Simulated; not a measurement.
# Optical absorption of Bi₂Te₃ by LDA, r²SCAN and PBEsol

Tellurobismuthite (Bi₂Te₃) in the trigonal space group R3̄m; a = 4.386 Å and c = 30.497 Å. The same cell was run with LDA, r²SCAN and PBEsol on 8 × 8 × 8 k-points, for independent particles. The plot shows ε₂ for a field along the optic axis.

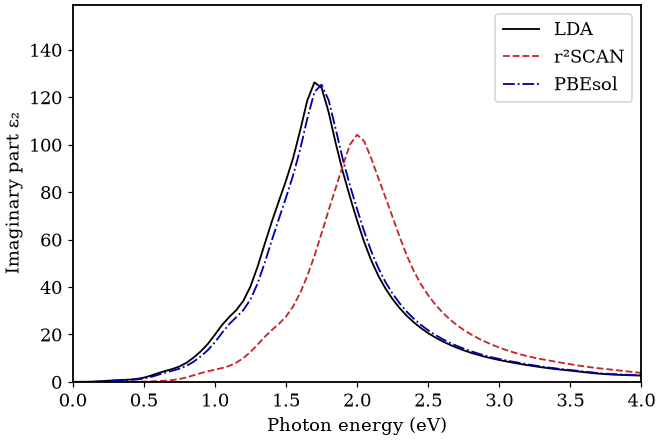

```
functional  smallest vertical gap (eV)  ε∞, field along the optic axis  one peak of ε₂ (eV)
       LDA                        0.21                           44.89                  1.7
    r²SCAN                        0.52                           32.86                  2.0
    PBEsol                        0.24                           43.26                  1.7
```

r²SCAN opens the widest vertical gap, 0.52 eV, 0.31 eV more than LDA, and has the lowest ε∞. Small bumps can be left over from the k-mesh. Local fields are left out. These functionals as a rule give too small a gap, while the missing spin–orbit coupling, sizeable for Bi and Te, as a rule widens it.

Values given without a source come from calculations.

What the underlying runs cost (SCF and optical response, Bi2Te3, 5 atoms, k-mesh 6×6×6, dense mesh 8×8×8), all on 4 threads of Arm Neoverse V1, shared host:

| level | cutoff | wall time |
| --- | --- | --- |
| r2SCAN | 500 eV | 7.5 min |
| LDA | 420 eV | 14 min |
| PBEsol | 420 eV | 15 min |
